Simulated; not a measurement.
# Neighbours in LaRhSi₃, shell by shell

LaRhSi₃ (space group I4mm, No. 107), with a = 4.238 Å and c = 9.799 Å. The picture shows the structure after relaxing cell and atoms with PBEsol.

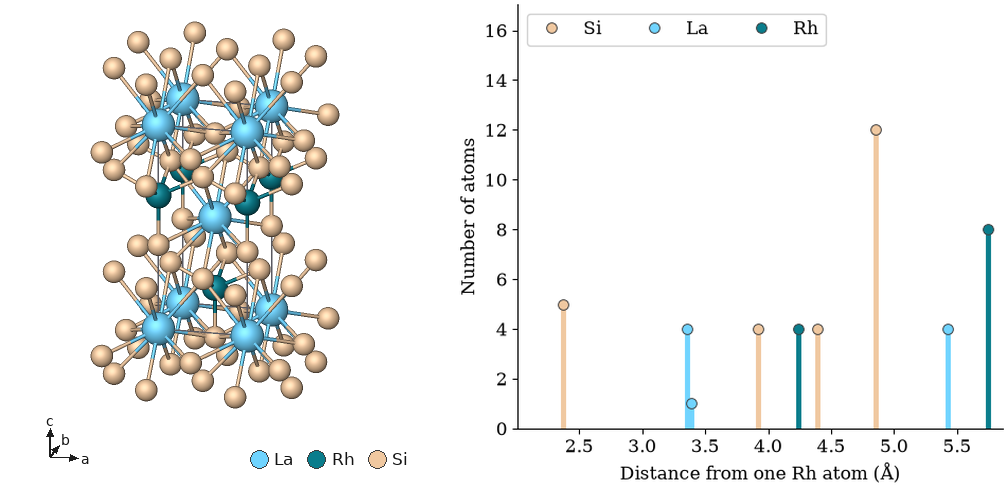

Counting outward from one Rh, the atoms come in shells: 5 Si at 2.37 Å, 4 La at 3.36 Å, 1 La at 3.39 Å and 4 Si at 3.92 Å. A pair distribution function has its peaks at these distances, each broadened by the atoms' motion. The nearest other Rh atoms lie 4.24 Å away, 1.79 times as far as the first shell.

```
distance (Å)  element  atoms
       2.369       Si      5
       3.357       La      4
       3.387       La      1
       3.922       Si      4
       4.238       Rh      4
       4.387       Si      4
       4.856       Si     12
       5.425       La      4
       5.744       Rh      8
```

Cost of the run (cell relaxation, PBEsol, LaSi3Rh, 5 atoms, k-mesh 14×14×14, cutoff 420 eV): 80 s of wall time on 4 threads of Arm Neoverse V2, shared host.
